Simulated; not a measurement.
# TiGe2: what a guessed cell relaxes into

Aim: relax a trial structure of TiGe2 and see where it ends.

Program: an electronic-structure code. Level of theory: DFT PBE, scalar-relativistic, plane waves, PAW. These are calculated values, not measurements.

### Step 1. The starting structure

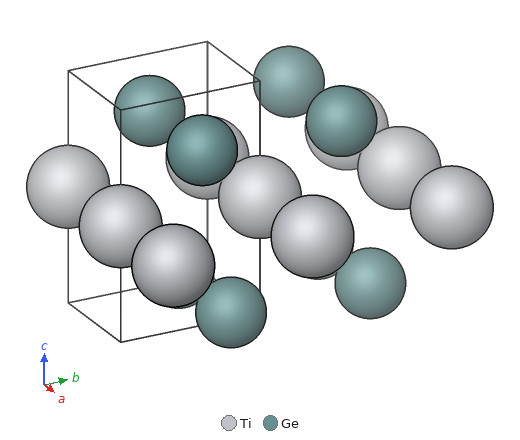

The starting structure, seen slightly off an axis (titanium light grey, germanium teal). 2×2×1 cells are drawn. Atoms on the faces are drawn again on the opposite ones.

As a file:

```xyz
3
Lattice="3.9015 0.0000 0.0000 -1.9508 3.3788 0.0000 0.0000 0.0000 4.6710" Properties=species:S:1:pos:R:3 pbc="T T T"
Ti    0.0000    0.0000    2.3355
Ge    1.9508    1.1263    4.1960
Ge    0.0000    2.2525    0.4750
```

Recipe of the guess: species swapped into a database cell of BaSn2 (P-3m1, No. 164), with Ti on the Ba sites and Ge on the Sn sites. Its size is a rough estimate.

### Step 2. A first look at the guess

File input.yaml:

```yaml
crystal:
  lattice:
    - [3.901519, 0.0, 0.0]
    - [-1.9507595, 3.37881457, 0.0]
    - [0.0, 0.0, 4.67101534]
  atoms:
    - { symbol: Ti, position: [0.0, 0.0, 0.5] }
    - { symbol: Ge, position: [0.66666667, 0.33333333, 0.89830738] }
    - { symbol: Ge, position: [0.33333333, 0.66666667, 0.10169262] }
basis:
  ecutwfc: 420
kpoints:
  mp_grid: { grid: [6, 6, 4] }
hamiltonian:
  xc: pbe
scf:
  occupations: { method: gaussian, width: 0.1 }
  lower_state_search: "off"
output:
  forces: true
  stress: true
  eigenvalues: true
```

Command:

```console
> dft run input.yaml --threads 1 --pin off --max-ram 2560MiB --backend cpu --events-out ev --progress --plain --runs-dir out
```

Log, cut to the lines that bear on the results:

```text
[...]
SCF converged after 8 iterations
Free energy (F): -11088.468750 eV
[...]
E sigma→0 (E₀):  -11088.450276 eV
Entropy (-TS):   -0.036949 eV (-12.316 meV/atom)
Fermi energy:    10.751588 eV
[...]
--- Forces (eV/Å), atoms counted from 1 ---
  atom   1  Ti     0.00000000     0.00000000     0.00000000
  atom   2  Ge    -0.00000000     0.00000000    -1.51811763
  atom   3  Ge     0.00000000    -0.00000000     1.51811763
[...]
--- Stress (GPa, compression-positive) ---
       -2.507483       0.000000       0.000000
        0.000000      -2.507483      -0.000000
        0.000000       0.000000      -7.122144
  P = ⅓ Tr σ = -4.0457 GPa (-40.457 kbar)
--- Band table (eV; the first three rows and the last of 24) ---
  k-point 0: bands = ["-46.9804", "-23.2409", "-23.2356", "-23.2356", "-14.4172", "-14.4172", "-14.3222", "-14.3222", "-14.2471", "-14.2148", "-14.1367", "-14.1367", "-14.1023", "-14.1023", "-2.0223", "5.7126", "7.8779", "8.8636", "8.8636", "11.1099", "11.1099", "11.4830", "11.4906", "11.9963"]
[...]
```

Run time: 2.3 s. Hardware: 1 thread of Arm Neoverse V1, shared host; peak memory 0.33 GiB.

Read-out: pressure -4.0 GPa, largest force 1.52 eV/Å, gap on this mesh none (metal). A cheap, loose relaxation comes first.

[end of part 1 of 4]
